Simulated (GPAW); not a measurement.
Two runs on CuI (Marshite).

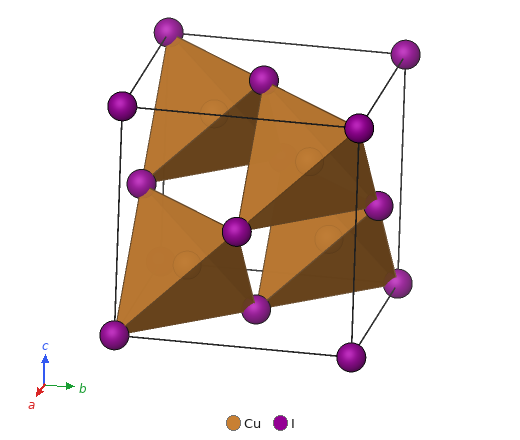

The structure (copper orange, iodine purple). Bonds to atoms that aren't drawn are left out. Some periodic images of atoms are drawn too.

The database entry behind the starting cell differs from later determinations by our own check (about 0.15 % long (mineral sample)), so it need not match the best structure at ambient conditions.

```xyz
2
Lattice="0.0000 3.0315 3.0315 3.0315 0.0000 3.0315 3.0315 3.0315 0.0000" Properties=species:S:1:pos:R:3 pbc="T T T"
Cu    1.5157    1.5157    1.5157
I     0.0000    0.0000    0.0000
```

The cell and positions come from the Crystallography Open Database and are kept as given unless a step says otherwise. Spin-orbit coupling is left out unless a run names it.

The first (GPAW, G0W0 on PBE, PAW, 4×4×4 mesh, 232 bands, screening to 150 eV, Godby-Needs plasmon pole) moved the gap on the mesh from 1.14 eV to 2.03 eV.

Question: What gap does the second give (GPAW, G0W0 on PBE, PAW, 4×4×4 mesh, 232 bands, screening to 150 eV, multipole)?

2.05 eV, that is +0.02 eV from the first. These two treatments agree here; that need not hold for other pole counts or grids.

These stock PAW sets were not made for GW; the filled d or f shell of I lies in the frozen core, which bears on start and correction.

In the G0W0 run levels were corrected at 1 k point alone, so a gap called «on the mesh» is the least over those, and an edge elsewhere would be missed.

Measured cost of this study's runs, whether or not they are used above (GPAW, PBE, CuI, 2 atoms, k-mesh 4×4×4, cutoff 600 eV), all on 4 MPI ranks of Intel Xeon Platinum 8488C (Sapphire Rapids), shared host:

| run | bands | screening cutoff | frequencies | wall time |
| --- | --- | --- | --- | --- |
| states at fixed density | 242 | – | – | 11 s |
| G0W0 | 232 | 150 eV | plasmon pole | 56 s |
| G0W0 | 232 | 150 eV | – | 2 min |

Each time is that of one step. Some steps read the files of earlier runs, which need not all be listed here.

[Paths, hosts, dates, memory and timing lines, banners, echoed tables and standing remarks are left out of the program output.]

[Logs are printed without paths, hosts, clocks, repeated set-up lines and the standing remarks that a program may print on its own settings, such as how far it seeks lower states.]

[Runs of the session that timed out or met a known fault of the program may be left out.]

[Hosts, paths, dates, database ids (printed as entryN), source tags and the programs' standing remarks are cut or masked in the printed files.]
